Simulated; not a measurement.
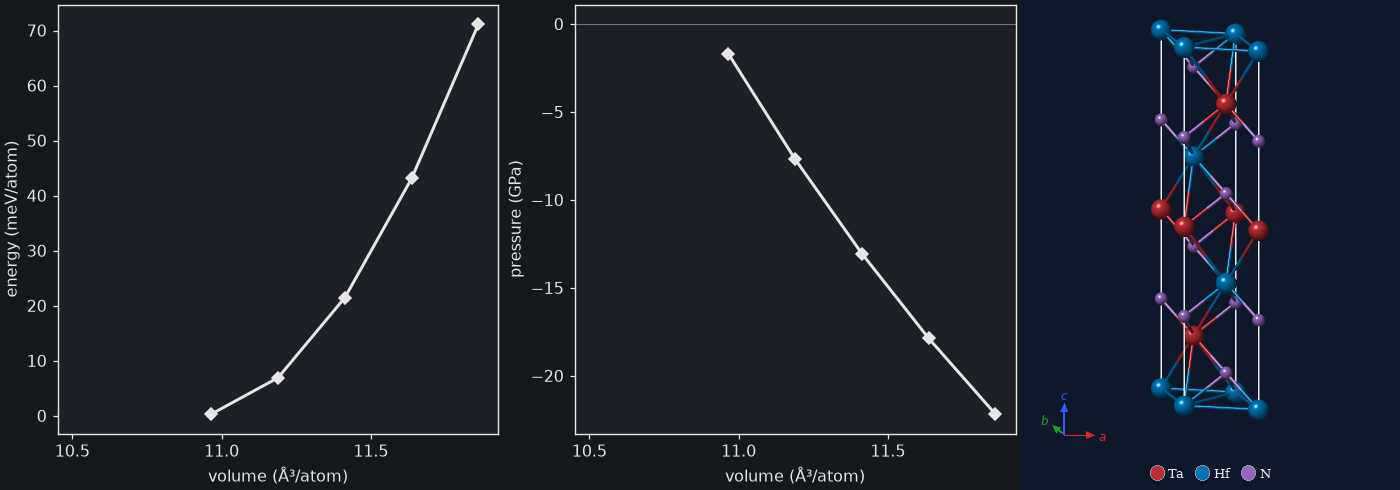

Plotted: energy and pressure against volume for HfTaN₂, space group R-3m (No. 166). The conventional cell is drawn beside the plot.

Cell as given: a = 5.451 Å, b = 5.451 Å, c = 5.451 Å, α = 33.84°, β = 33.84°, γ = 33.84°; 4 atoms.

Method: all-electron LAPW DFT, no spin polarisation; energies at scaled volumes of the given cell, shape and fractions fixed, counted from the fit's minimum, third-order Birch-Murnaghan fit. Level: PBEsol.

```
         setting                                   value
          k mesh                                10×10×10
     occupations                             Fermi–Dirac
  smearing width                                 0.05 eV
      potentials  all electron LAPW, scalar relativistic
program settings               basis error eV/atom 0.001
```

The points at volume 10.52 Å³/atom and 10.74 Å³/atom are left out of the plot. What values does the calculation give there?

```json
{"volume (Å³/atom)": "10.52", "energy (meV/atom)": "14.66", "pressure (GPa)": "12.47"}
{"volume (Å³/atom)": "10.74", "energy (meV/atom)": "2.55", "pressure (GPa)": "5.01"}
```

Note: shape and atomic fractions are frozen while scaling, which makes layered, chain and framework solids too stiff.

Cost: the PBEsol equation of state behind this (4 atoms in its input) took 8.1 min of wall time on 2 threads of Arm Neoverse V2. The host was shared, so the time is rough. The program was a development build.
